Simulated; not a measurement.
# CoGe: element swaps in one structure

Aim: put other elements on the sites of CoGe (Ge → C), relax each crystal within the symmetry of the start, and see how size, gap and stability follow.

Computed with an electronic-structure code (DFT PBEsol, scalar-relativistic, plane waves, PAW, unless a step's input says otherwise).

1 further run of the same task is left out (set aside as unsound or not needed). Runs told in other sessions of the task aren't counted.

**1. The system as given**

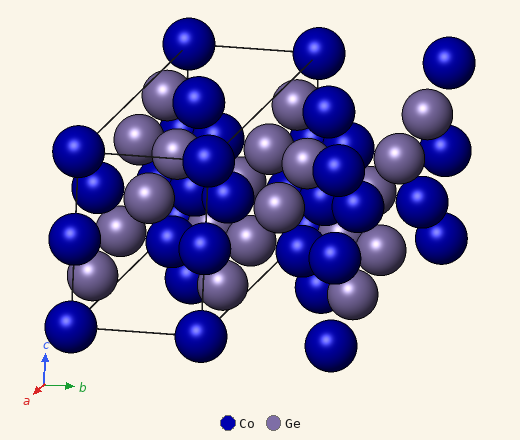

Start, viewed slightly off an axis; cobalt blue, germanium purple. 1×2×1 cells are drawn. Atoms on the faces are drawn again on the opposite ones. The cell drawn here is the conventional one.

Structure file:

```cif
data_structure
_symmetry_space_group_name_H-M 'C2/m'
_symmetry_Int_Tables_number 12
_cell_length_a 11.5190
_cell_length_b 3.7134
_cell_length_c 4.8639
_cell_angle_alpha 90.000
_cell_angle_beta 99.543
_cell_angle_gamma 90.000
_cell_volume 205.17
loop_
_atom_site_label
_atom_site_type_symbol
_atom_site_symmetry_multiplicity
_atom_site_Wyckoff_symbol
_atom_site_fract_x
_atom_site_fract_y
_atom_site_fract_z
_atom_site_occupancy
Co1 Co 2 a 0.00000 0.00000 0.00000 1
Co2 Co 2 c 0.00000 0.00000 0.50000 1
Co3 Co 4 i 0.30278 0.50000 0.67299 1
Ge1 Ge 4 i 0.31663 0.50000 0.18106 1
Ge2 Ge 4 i 0.06957 0.50000 0.28143 1
```

It goes back to an entry of the Materials Project, which need not be the stable form.

It is the result of an earlier relaxation at this level (volume 12.82 Å³/atom; gap on the mesh: none (metal)).

**2. Ge → C: the starting cell**

CoC starts from the relaxed positions of CoGe, with all lengths scaled by 0.879, a guess from tabulated radii. Atoms that may carry a moment start with parallel spins.

**3. Quick check of gap, pressure and forces (CoC)**

input.yaml reads:

```yaml
crystal:
  lattice:
    - [5.0637214593, -1.6323878423, -0.0052948977]
    - [5.0637214593, 1.6323878423, -0.0052948977]
    - [-0.7045344205, 0.0, 4.2178923607]
  atoms:
    - { symbol: Co, position: [0.0, 0.0, 0.0], spin: 3.0 }
    - { symbol: Co, position: [0.0, 0.0, 0.5], spin: 3.0 }
    - { symbol: Co, position: [0.8027816944, 0.8027816944, 0.6729854782], spin: 3.0 }
    - { symbol: Co, position: [0.1972183056, 0.1972183056, 0.3270145218], spin: 3.0 }
    - { symbol: C, position: [0.8166319772, 0.8166319772, 0.1810615452] }
    - { symbol: C, position: [0.1833680228, 0.1833680228, 0.8189384548] }
    - { symbol: C, position: [0.5695692593, 0.5695692593, 0.2814340422] }
    - { symbol: C, position: [0.4304307407, 0.4304307407, 0.7185659578] }
basis:
  ecutwfc: 420
kpoints:
  mp_grid: { grid: [6, 6, 4] }
hamiltonian:
  xc: pbesol
scf:
  occupations: { method: gaussian, width: 0.1 }
  lower_state_search: "off"
output:
  forces: true
  stress: true
  eigenvalues: true
  populations: true
magnetization:
  spin_polarized: true
```

Command:

```sh
$ dft run input.yaml --threads 2 --pin off --max-ram 5120MiB --backend cpu --events-out ev --progress --plain --runs-dir out
```

The log of the run (excerpt; [...] marks lines left out):

```text
Warning: RAYON_NUM_THREADS=2 ignored (pool sized by the plan → 2); use --threads N
[...]
Pseudopotentials: kind: paw
Pseudopotential: Co, paw, valence charge 17, recommended cutoff 420 eV (normal), Co.paw
Pseudopotential: C, paw, valence charge 4, recommended cutoff 420 eV (normal), C.paw
Functional definition: PBEsol
[...]
Crystal: 8 atoms, lattice volume = 69.718 Å³
Basis set: ecut = 420 eV, 1353 PW (Γ), exchange–correlation on 72×72×60 points (8 copies of the dense FFT grid, shifted against one another)
Bands: 58, of which v1, the nominal top of the filled ones, is band 42 counted from 1 (41 counted from 0)
Symmetry: 4 space group operations
Space group: C2/m (ITA 12), of the structure as read, at distance tolerance 4.1e-5 Å
Magnetic group: BNS 12.58 (UNI 65), of the structure as read, at distance tolerance 4.1e-5 Å
k-points: 47 of 144
[...]
WARN: the starting moments were not kept: the SCF closed with an absolute magnetisation of 1.6e-5 μB, where they sum to 12 μB in size (4 sites). That is at most 0.1 of that sum. Measured as dr2_m measures the in/out step, that magnetisation stands 1.1e-10 eV from none, at or under the [...]
  atom   3  Co    -1.34530751    -0.00000000     1.93303877
  atom   4  Co     1.34530751     0.00000000    -1.93303877
  atom   5  C      0.26295588    -0.00000000     0.84052828
  atom   6  C     -0.26295588     0.00000000    -0.84052828
  atom   7  C     -0.08676553    -0.00000000    -0.04524742
  atom   8  C      0.08676553     0.00000000     0.04524742
[...]
--- Stress (GPa, compression-positive) ---
       -2.928623      -0.000000       9.987702
       -0.000000     -52.908226      -0.000000
        9.987702      -0.000000       8.756951
  P = ⅓ Tr σ = -15.6933 GPa (-156.933 kbar)
--- Band table (eV; the first three rows and the last of 94) ---
[...]
--- Löwdin populations: 8 sites ---
  site symbol       q [e]    m [muB]
     0     Co     16.3063    -0.0000
     1     Co     16.3042     0.0000
     2     Co     16.2951     0.0000
     3     Co     16.2951     0.0000
     4      C      4.5744    -0.0000
     5      C      4.5744    -0.0000
     6      C      4.5933    -0.0000
     7      C      4.5933    -0.0000
  spilling = 0.005524 (of n_electrons = 84.000000)
```

It took 18 s on 2 threads of AMD EPYC 7R43 (Zen 3), shared host; peak memory 0.6 GiB.

By site:

```
atom  Löwdin electrons
 Co1             16.31
 Co2             16.30
 Co3             16.30
 Co4             16.30
  C5              4.57
  C6              4.57
  C7              4.59
  C8              4.59
```

The Löwdin counts miss 0.46 of the 84 electrons, which the atomic orbitals do not span, so they are no charges.

From the probe: pressure -15.7 GPa, largest force 2.36 eV/Å, gap on this mesh none (metal). With stress or forces this large, a rough relaxation on a coarse mesh goes ahead of the careful one.

(Continued in part 2 of 3.)
